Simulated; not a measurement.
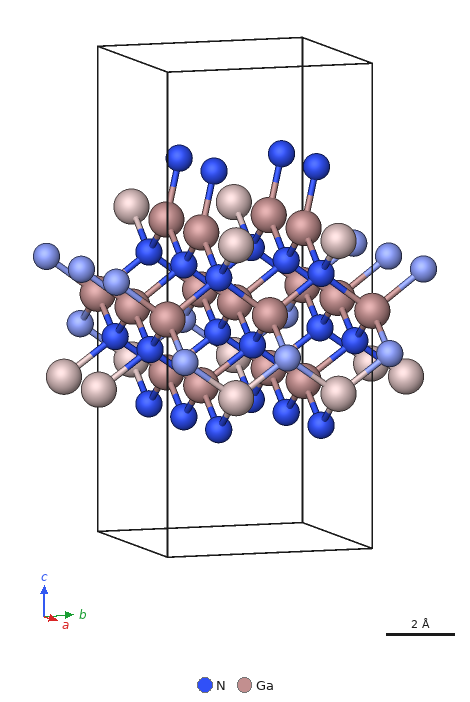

*The input geometry (ball-and-stick view of the 2 × 2 repeat of the cell, with the vacuum cut short, seen slightly off an axis; neighbours outside the cell are drawn fainter). An atom can appear more than once, as a periodic image.*

Near neighbours in the periodic cell (some may lie outside the picture): N has 2 Ga at 1.97 Å; Ga has 4 N at 1.94 to 2.00 Å; N has 4 Ga at 1.94 to 2.00 Å; Ga has 3 N at 1.86 to 1.99 Å; N has 1 Ga at 1.86 Å.

## Ga3N4: geometry relaxation (part 1 of 3)

- system: Ga3N4 (slab, 7 atoms in the cell)
- method: DFT PBE, scalar-relativistic, plane waves, PAW, PAW set soft_1, spin-polarised

The structure derives from a Materials Project entry. The input holds or restrains some coordinates. Forces given for the steps count only the free coordinates. Figures and captions count atoms from 1; the log counts them from 0 in places.

Input
```yaml
crystal:
  lattice:
    - [3.2165072845, 0.0, 0.0]
    - [0.0, 3.2165072845, 0.0]
    - [0.0, 0.0, 21.2198072894]
  atoms:
    - { symbol: "N", position: [0.0, 0.5, 0.1885031257] }
    - { symbol: Ga, position: [0.5, 0.5, 0.2420948968] }
    - { symbol: "N", position: [0.5, 0.0, 0.295686668] }
    - { symbol: Ga, position: [0.0, 0.0, 0.3470972838] }
    - { symbol: "N", position: [0.0, 0.5, 0.402997064] }
    - { symbol: Ga, position: [0.5, 0.5, 0.4580535137] }
    - { symbol: "N", position: [0.5, 0.625, 0.5438550442], spin: 3.0 }
basis:
  ecutwfc: 420
kpoints:
  mp_grid: { grid: [8, 8, 1] }
hamiltonian:
  xc: pbe
  pseudopotentials: { kind: paw, paw: { folder: soft_1 } }
scf:
  occupations: { method: gaussian, width: 0.05 }
output:
  forces: true
  eigenvalues: true
  populations: true
magnetization:
  spin_polarized: true
relax:
  adjacent_minimum: "off"
  f_tol: 0.025
  max_steps: 16
  constraints: [{ sites: [0, 1, 2, 3, 4, 5] }, { sites: [6], fix: xy }]
efield:
  axis: 3
  dipole_correction: true
  ramp_width: 0.04
```

Command:
```bash
dft run input.yaml --threads 2 --pin off --max-ram 6144MiB --backend cpu --events-out ev --progress --plain --runs-dir out
```

The program's output
```
Engine: dft, x86_64-unknown-linux-gnu
Pseudopotentials: kind: paw
Pseudopotential: N, paw, valence charge 5, recommended cutoff 420 eV (normal), [file]
Pseudopotential: Ga, paw, valence charge 13, recommended cutoff 420 eV (normal), [file]
Functional definition: PBE
  parameter kappa = 0.804
  parameter beta = 0.06672455060314922
  exchange = pbe_x(kappa = kappa, mu = beta*pi^2/3)
  correlation = pbe_c(beta = beta)
Crystal: 7 atoms, lattice volume = 219.538 Å³
Basis set: ecut = 420 eV, 4303 PW (Γ), exchange–correlation on 48×48×288 points (8 copies of the dense FFT grid, shifted against one another)
Bands: 38, of which v1, the nominal top of the filled ones, is band 30 counted from 1 (29 counted from 0)
Symmetry: 2 space group operations
k-points: 25 of 64 (time reversal used)
Non-local potential: N, projectors of the file, l = 0: 2, l = 1: 2, l = 2: 1
Non-local potential: Ga, projectors of the file, l = 0: 2, l = 1: 2, l = 2: 3, l = 3: 1
PAW form: soft (Blöchl's): semilocal exchange-correlation on the pseudo side does not see the compensation charge
PAW one-centre angular grid: N, 110 points (default); XC on 64 Gauss nodes
PAW one-centre angular grid: Ga, 590 points (default); XC on 64 Gauss nodes
Initial density: superposition of atomic densities (neutral atoms: chi_scale 0, normalization atom)
Starting moments: Σ|m| = 3 μB on 1 of 7 sites
Initial wavefunctions: pseudopotential atomic-orbital guess
Functional: x = pbe(κ = 0.804, μ = 0.2195149727645171), c = pbe(β = 0.06672455060314922)
SCF iter   1: F=—  HF=-12884.492943 eV  |F-HF|=—  |Δ(HF+E_count)|=         —  Δρ=4.92e-2 (↑4.92e-2 ↓4.79e-2)  dr2=7.07e1  dr2_m=1.14e-1  M=2.784 μB ∫|m|=2.790 μB  β_m=0.30  ethr=3.10e-3  p=-0.000 e·Å  D=-1.40e-7 V/Å  ΔV_dip=0.00 eV  dr2_dipole=2.72e1  V_vac-E_F(+/−)=8.55/8.55 eV  ⟨swp⟩=7.4  Hψ=8479  notcnv=0  defer=2
efield: sawtooth ramp at fractional position 0.8462 (placed from the atoms, in the widest stretch of the axis that holds none; the zero of the levels goes with the place), width 0.0400; the density the first Hamiltonian is built on has a dipole p = -0.000 e·Å; the dipole correction subtracts the counter field D = -1.40e-7 V/Å, which shifts the + side's vacuum level by +0.00 eV against the − side's; the planar-averaged density in the ramp window peaks in size at 4.0e-6 e/Å³
preconditioner: auto → LDOS  [metal: Δε(μ)=0.026 eV  Ē_g=14.576 eV  σ=0.050 eV  W_gap=0.28  n_scr=42 (ndim 8)  ℏωp=19.2 eV  f_vac=0.534  D(μ)=3.38/eV (n_scr^D=10)]
spin=Collinear: LDOS preconditioning applied to the charge; magnetization (m = ρ↑ − ρ↓) channel mixes plain (no charge-response kernel on spin).
SCF iter   2: F=—  HF=-12879.996663 eV  |F-HF|=—  |Δ(HF+E_count)|=    4.50e0  Δρ=2.63e-2 (↑2.55e-2 ↓2.63e-2)  dr2=1.71e1  dr2_m=2.71e-1  M=2.221 μB ∫|m|=2.381 μB  β_m=0.30  ethr=3.10e-3  p=0.032 e·Å  D=2.61e-2 V/Å  ΔV_dip=-0.55 eV  dr2_dipole=6.39e0  V_vac-E_F(+/−)=8.27/8.83 eV  ⟨swp⟩=2.9  Hψ=4205  notcnv=0  defer=158  κ⁻¹=1.0e0(r=1)
SCF iter   3: F=—  HF=-12878.906160 eV  |F-HF|=—  |Δ(HF+E_count)|=    1.09e0  Δρ=2.11e-2 (↑1.53e-2 ↓2.11e-2)  dr2=9.45e-1  dr2_m=4.29e-1  M=1.724 μB ∫|m|=2.136 μB  β_m=0.30  ethr=3.10e-3  p=0.066 e·Å  D=5.41e-2 V/Å  ΔV_dip=-1.15 eV  dr2_dipole=6.18e-5  V_vac-E_F(+/−)=7.55/8.70 eV  ⟨swp⟩=2.9  Hψ=3259  notcnv=0  defer=157  κ⁻¹=1.0e-2(r=2)
SCF iter   4: F=—  HF=-12879.040435 eV  |F-HF|=—  |Δ(HF+E_count)|=   1.34e-1  Δρ=1.65e-2 (↑1.01e-2 ↓1.65e-2)  dr2=4.91e-1  dr2_m=2.87e-1  M=1.675 μB ∫|m|=2.039 μB  β_m=0.30  ethr=1.60e-3  p=0.068 e·Å  D=5.61e-2 V/Å  ΔV_dip=-1.19 eV  dr2_dipole=1.08e-1  V_vac-E_F(+/−)=7.41/8.60 eV  ⟨swp⟩=2.2  Hψ=2538  notcnv=0  defer=172  κ⁻¹=3.5e-3(r=3)
SCF iter   5: F=—  HF=-12879.143623 eV  |F-HF|=—  |Δ(HF+E_count)|=   1.03e-1  Δρ=1.15e-2 (↑8.20e-3 ↓1.15e-2)  dr2=2.06e-1  dr2_m=1.68e-1  M=1.717 μB ∫|m|=2.040 μB  β_m=0.30  ethr=8.32e-4  p=0.060 e·Å  D=4.91e-2 V/Å  ΔV_dip=-1.04 eV  dr2_dipole=6.33e-2  V_vac-E_F(+/−)=7.54/8.58 eV  ⟨swp⟩=2.2  Hψ=2350  notcnv=0  defer=161  κ⁻¹=1.3e-3(r=4)
SCF iter   6: F=—  HF=-12879.210684 eV  |F-HF|=—  |Δ(HF+E_count)|=   6.71e-2  Δρ=7.48e-3 (↑7.25e-3 ↓7.48e-3)  dr2=6.42e-2  dr2_m=9.95e-2  M=1.760 μB ∫|m|=2.061 μB  β_m=0.30  ethr=3.50e-4  p=0.049 e·Å  D=4.03e-2 V/Å  ΔV_dip=-0.85 eV  dr2_dipole=1.83e-2  V_vac-E_F(+/−)=7.72/8.58 eV  ⟨swp⟩=2.0  Hψ=2415  notcnv=0  defer=161  κ⁻¹=3.2e-5(r=5)
SCF iter   7: F=—  HF=-12879.250219 eV  |F-HF|=—  |Δ(HF+E_count)|=   3.95e-2  Δρ=5.63e-3 (↑5.53e-3 ↓5.63e-3)  dr2=1.36e-2  dr2_m=6.10e-2  M=1.813 μB ∫|m|=2.085 μB  β_m=1.20  ethr=1.09e-4  p=0.039 e·Å  D=3.23e-2 V/Å  ΔV_dip=-0.69 eV  dr2_dipole=3.03e-3  V_vac-E_F(+/−)=7.81/8.49 eV  ⟨swp⟩=2.2  Hψ=2551  notcnv=0  defer=159
Mixer restart at iter 7: flushing history
spin-set hold released at iteration 7 (site moments contracting): the magnetisation degrees of freedom join the quasi-Newton model from the next iteration; the mixer history was flushed
SCF iter   8: F=—  HF=-12879.295017 eV  |F-HF|=—  |Δ(HF+E_count)|=   4.48e-2  Δρ=3.30e-3 (↑2.74e-3 ↓3.30e-3)  dr2=2.31e-2  dr2_m=1.43e-2  M=1.983 μB ∫|m|=2.203 μB  β_m=0.36  ethr=2.30e-5  p=0.037 e·Å  D=3.02e-2 V/Å  ΔV_dip=-0.64 eV  dr2_dipole=1.08e-2  V_vac-E_F(+/−)=7.80/8.45 eV  ⟨swp⟩=2.8  Hψ=3799  notcnv=0  defer=159
density mixer auto → msr1: a metal under ldos (density of states about μ 0.96 of a free-electron gas's, 42 screened modes)
SCF iter   9: F=—  HF=-12879.304456 eV  |F-HF|=—  |Δ(HF+E_count)|=   9.44e-3  Δρ=3.15e-3 (↑2.99e-3 ↓3.15e-3)  dr2=1.45e-2  dr2_m=1.58e-2  M=2.043 μB ∫|m|=2.261 μB  β_m=0.68  ethr=2.30e-5  p=0.031 e·Å  D=2.58e-2 V/Å  ΔV_dip=-0.55 eV  dr2_dipole=5.26e-3  V_vac-E_F(+/−)=7.85/8.39 eV  ⟨swp⟩=1.6  Hψ=2125  notcnv=0  defer=157
SCF iter  10: F=—  HF=-12879.333012 eV  |F-HF|=—  |Δ(HF+E_count)|=   2.86e-2  Δρ=3.22e-3 (↑3.22e-3 ↓2.92e-3)  dr2=1.45e-2  dr2_m=1.63e-2  M=2.249 μB ∫|m|=2.464 μB  β_m=0.84  ethr=2.30e-5  p=0.021 e·Å  D=1.69e-2 V/Å  ΔV_dip=-0.36 eV  dr2_dipole=5.10e-3  V_vac-E_F(+/−)=7.81/8.17 eV  ⟨swp⟩=2.3  Hψ=3084  notcnv=0  defer=155
SCF iter  11: F=—  HF=-12879.348977 eV  |F-HF|=—  |Δ(HF+E_count)|=   1.60e-2  Δρ=2.00e-3 (↑8.29e-4 ↓2.00e-3)  dr2=1.29e-2  dr2_m=3.52e-3  M=2.325 μB ∫|m|=2.561 μB  β_m=0.92  ethr=2.30e-5  p=0.007 e·Å  D=5.91e-3 V/Å  ΔV_dip=-0.13 eV  dr2_dipole=4.93e-3  V_vac-E_F(+/−)=7.82/7.94 eV  ⟨swp⟩=2.5  Hψ=3220  notcnv=0  defer=154
SCF iter  12: F=—  HF=-12879.358041 eV  |F-HF|=—  |Δ(HF+E_count)|=   9.06e-3  Δρ=2.69e-3 (↑2.69e-3 ↓2.15e-3)  dr2=4.43e-3  dr2_m=1.11e-2  M=2.490 μB ∫|m|=2.720 μB  β_m=0.35  ethr=2.19e-5  p=0.002 e·Å  D=1.55e-3 V/Å  ΔV_dip=-0.03 eV  dr2_dipole=1.55e-3  V_vac-E_F(+/−)=7.84/7.87 eV  ⟨swp⟩=2.0  Hψ=3153  notcnv=0  defer=158
SCF iter  13: F=—  HF=-12879.377480 eV  |F-HF|=—  |Δ(HF+E_count)|=   1.94e-2  Δρ=4.99e-3 (↑4.99e-3 ↓3.16e-3)  dr2=7.35e-3  dr2_m=3.20e-2  M=2.683 μB ∫|m|=2.914 μB  β_m=0.51  ethr=7.51e-6  p=-0.003 e·Å  D=-2.42e-3 V/Å  ΔV_dip=0.05 eV  dr2_dipole=7.71e-4  V_vac-E_F(+/−)=7.89/7.84 eV  ⟨swp⟩=2.3  Hψ=3055  notcnv=0  defer=158  recentre
SCF iter  14: F=—  HF=-12879.391356 eV  |F-HF|=—  |Δ(HF+E_count)|=   1.39e-2  Δρ=5.62e-3 (↑5.62e-3 ↓3.40e-3)  dr2=1.08e-2  dr2_m=3.93e-2  M=2.766 μB ∫|m|=2.998 μB  β_m=0.25  ethr=7.51e-6  p=-0.005 e·Å  D=-4.46e-3 V/Å  ΔV_dip=0.09 eV  dr2_dipole=1.45e-3  V_vac-E_F(+/−)=7.89/7.80 eV  ⟨swp⟩=2.1  Hψ=2555  notcnv=0  defer=156
SCF iter  15: F=-12879.478964 eV  HF=-12879.442212 eV  |F-HF|=3.68e-2  |Δ(HF+E_count)|=   5.09e-2  Δρ=7.01e-3 (↑7.01e-3 ↓4.49e-3)  dr2=1.58e-2  dr2_m=6.52e-2  M=2.992 μB ∫|m|=3.234 μB  β_m=0.57  ethr=7.51e-6  p=-0.012 e·Å  D=-9.70e-3 V/Å  ΔV_dip=0.21 eV  dr2_dipole=1.90e-3  V_vac-E_F(+/−)=7.86/7.66 eV  ⟨swp⟩=2.6  Hψ=3253  notcnv=0  defer=156
SCF iter  16: F=-12879.514922 eV  HF=-12879.514965 eV  |F-HF|=4.24e-5  |Δ(HF+E_count)|=   7.28e-2  Δρ=4.37e-3 (↑7.63e-4 ↓4.37e-3)  dr2=3.11e-2  dr2_m=1.01e-2  M=3.000 μB ∫|m|=3.284 μB  β_m=0.82  ethr=7.51e-6  p=-0.024 e·Å  D=-1.99e-2 V/Å  ΔV_dip=0.42 eV  dr2_dipole=1.07e-3  V_vac-E_F(+/−)=7.78/7.36 eV  ⟨swp⟩=3.1  Hψ=3906  notcnv=0  defer=154
SCF iter  17: F=-12879.456048 eV  HF=-12879.426415 eV  |F-HF|=2.96e-2  |Δ(HF+E_count)|=   8.85e-2  Δρ=6.78e-3 (↑6.78e-3 ↓4.36e-3)  dr2=1.65e-2  dr2_m=6.14e-2  M=2.935 μB ∫|m|=3.172 μB  β_m=0.82  ethr=7.51e-6  p=-0.009 e·Å  D=-7.76e-3 V/Å  ΔV_dip=0.16 eV  dr2_dipole=2.75e-3  V_vac-E_F(+/−)=7.89/7.72 eV  ⟨swp⟩=3.2  Hψ=4016  notcnv=0  defer=152  recentre
SCF iter  18: F=-12879.445365 eV  HF=-12879.419992 eV  |F-HF|=2.54e-2  |Δ(HF+E_count)|=   6.42e-3  Δρ=6.75e-3 (↑6.75e-3 ↓4.13e-3)  dr2=1.73e-2  dr2_m=5.83e-2  M=2.904 μB ∫|m|=3.138 μB  β_m=0.82  ethr=7.51e-6  p=-0.008 e·Å  D=-6.60e-3 V/Å  ΔV_dip=0.14 eV  dr2_dipole=2.78e-3  V_vac-E_F(+/−)=7.90/7.76 eV  ⟨swp⟩=1.9  Hψ=2430  notcnv=0  defer=152  recentre
SCF iter  19: F=-12879.487641 eV  HF=-12879.482468 eV  |F-HF|=5.17e-3  |Δ(HF+E_count)|=   6.25e-2  Δρ=5.88e-3 (↑5.88e-3 ↓3.42e-3)  dr2=2.46e-2  dr2_m=4.26e-2  M=3.000 μB ∫|m|=3.246 μB  β_m=0.40  ethr=7.51e-6  p=-0.012 e·Å  D=-9.81e-3 V/Å  ΔV_dip=0.21 eV  dr2_dipole=4.71e-3  V_vac-E_F(+/−)=7.89/7.68 eV  ⟨swp⟩=2.9  Hψ=3621  notcnv=0  defer=152  recentre
SCF iter  20: F=-12879.522525 eV  HF=-12879.522771 eV  |F-HF|=2.47e-4  |Δ(HF+E_count)|=   4.03e-2  Δρ=2.32e-3 (↑7.43e-4 ↓2.32e-3)  dr2=9.58e-3  dr2_m=3.48e-3  M=3.000 μB ∫|m|=3.276 μB  β_m=0.90  ethr=7.51e-6  p=-0.022 e·Å  D=-1.81e-2 V/Å  ΔV_dip=0.39 eV  dr2_dipole=7.57e-4  V_vac-E_F(+/−)=7.84/7.45 eV  ⟨swp⟩=2.7  Hψ=3732  notcnv=0  defer=151
SCF iter  21: F=-12879.521039 eV  HF=-12879.524541 eV  |F-HF|=3.50e-3  |Δ(HF+E_count)|=   1.77e-3  Δρ=1.75e-3 (↑1.75e-3 ↓1.40e-3)  dr2=7.12e-3  dr2_m=4.24e-3  M=3.000 μB ∫|m|=3.265 μB  β_m=0.84  ethr=7.51e-6  p=-0.016 e·Å  D=-1.32e-2 V/Å  ΔV_dip=0.28 eV  dr2_dipole=3.20e-4  V_vac-E_F(+/−)=7.82/7.54 eV  ⟨swp⟩=2.0  Hψ=3428  notcnv=0  defer=152
SCF iter  22: F=-12879.525991 eV  HF=-12879.521194 eV  |F-HF|=4.80e-3  |Δ(HF+E_count)|=   3.35e-3  Δρ=2.03e-3 (↑2.03e-3 ↓1.80e-3)  dr2=2.17e-3  dr2_m=6.99e-3  M=3.000 μB ∫|m|=3.266 μB  β_m=0.76  ethr=7.51e-6  p=-0.016 e·Å  D=-1.36e-2 V/Å  ΔV_dip=0.29 eV  dr2_dipole=1.38e-4  V_vac-E_F(+/−)=7.82/7.53 eV  ⟨swp⟩=2.0  Hψ=3317  notcnv=0  defer=153
SCF iter  23: F=-12879.528188 eV  HF=-12879.528339 eV  |F-HF|=1.51e-4  |Δ(HF+E_count)|=   7.15e-3  Δρ=6.56e-4 (↑6.56e-4 ↓4.66e-4)  dr2=5.75e-4  dr2_m=5.00e-4  M=3.000 μB ∫|m|=3.270 μB  β_m=0.73  ethr=3.68e-6  p=-0.017 e·Å  D=-1.40e-2 V/Å  ΔV_dip=0.30 eV  dr2_dipole=3.44e-6  V_vac-E_F(+/−)=7.81/7.51 eV  ⟨swp⟩=2.4  Hψ=3030  notcnv=0  defer=154
SCF iter  24: F=-12879.528477 eV  HF=-12879.528543 eV  |F-HF|=6.66e-5  |Δ(HF+E_count)|=   2.04e-4  Δρ=1.56e-4 (↑1.56e-4 ↓1.41e-4)  dr2=1.21e-4  dr2_m=2.60e-5  M=3.000 μB ∫|m|=3.273 μB  β_m=0.87  ethr=9.75e-7  p=-0.018 e·Å  D=-1.51e-2 V/Å  ΔV_dip=0.32 eV  dr2_dipole=2.33e-9  V_vac-E_F(+/−)=7.81/7.49 eV  ⟨swp⟩=2.0  Hψ=2759  notcnv=0  defer=154
SCF iter  25: F=-12879.528523 eV  HF=-12879.528544 eV  |F-HF|=2.09e-5  |Δ(HF+E_count)|=   2.44e-7  Δρ=1.71e-4 (↑9.34e-5 ↓1.71e-4)  dr2=6.17e-5  dr2_m=2.17e-5  M=3.000 μB ∫|m|=3.273 μB  β_m=0.69  ethr=2.05e-7  p=-0.019 e·Å  D=-1.54e-2 V/Å  ΔV_dip=0.33 eV  dr2_dipole=5.05e-6  V_vac-E_F(+/−)=7.82/7.49 eV  ⟨swp⟩=2.0  Hψ=2871  notcnv=0  defer=154
SCF iter  26: F=-12879.528558 eV  HF=-12879.528564 eV  |F-HF|=5.87e-6  |Δ(HF+E_count)|=   2.07e-5  Δρ=9.03e-5 (↑2.45e-5 ↓9.03e-5)  dr2=1.59e-5  dr2_m=3.58e-6  M=3.000 μB ∫|m|=3.273 μB  β_m=0.75  ethr=1.05e-7  p=-0.019 e·Å  D=-1.54e-2 V/Å  ΔV_dip=0.33 eV  dr2_dipole=2.10e-6  V_vac-E_F(+/−)=7.82/7.49 eV  ⟨swp⟩=2.0  Hψ=2911  notcnv=0  defer=154
SCF iter  27: F=-12879.528562 eV  HF=-12879.528567 eV  |F-HF|=5.09e-6  |Δ(HF+E_count)|=   2.62e-6  Δρ=3.24e-5 (↑1.77e-5 ↓3.24e-5)  dr2=6.67e-6  dr2_m=5.08e-7  M=3.000 μB ∫|m|=3.273 μB  ethr=2.65e-8  p=-0.019 e·Å  D=-1.53e-2 V/Å  ΔV_dip=0.33 eV  dr2_dipole=1.87e-6  V_vac-E_F(+/−)=7.82/7.49 eV  ⟨swp⟩=14.2  Hψ=9761  notcnv=0
at 2 of the mixer's solves, the last at iteration 15, it left a direction of its history that read negative out of its fit and stepped the other way along it
SCF 1 converged in 27 iterations: F = -12879.528562 eV  dr2 = 6.67e-6
  greatest PAW one-centre occupation: 0.996 electrons in one spin orbital (limit 2), on the Ga atom at site 5 (counted from 0), in its partial waves of l = 2
relax step   1: F+E_penalty+E_count = -12879.52856183 eV  Δ(F+E_penalty+E_count) = +0.000e0 eV  max|allowed force component| = 6.205e-2 eV/Å  Δτ_max = 0.0000 Å  (27 SCF iters, dr2 threshold 1.56e-5 eV, accepted)
Initial density: handed on by an earlier stage of this run
Starting moments: Σ|m| = 3 μB on 1 of 7 sites; this step starts from the density that it was given
Initial wavefunctions: those handed on with the density
iter 1 solved again at ethr=1.37e-7 eV; its pass at ethr=3.10e-3 eV (dr2=8.09e-5 eV) is discarded
```

Timing: a run of the PBE relaxation behind this (7 atoms in its input) took 84 s of wall time on 2 threads of Arm Neoverse V1, with a peak memory of 0.63 GiB. The host was shared, and the program was a development build.
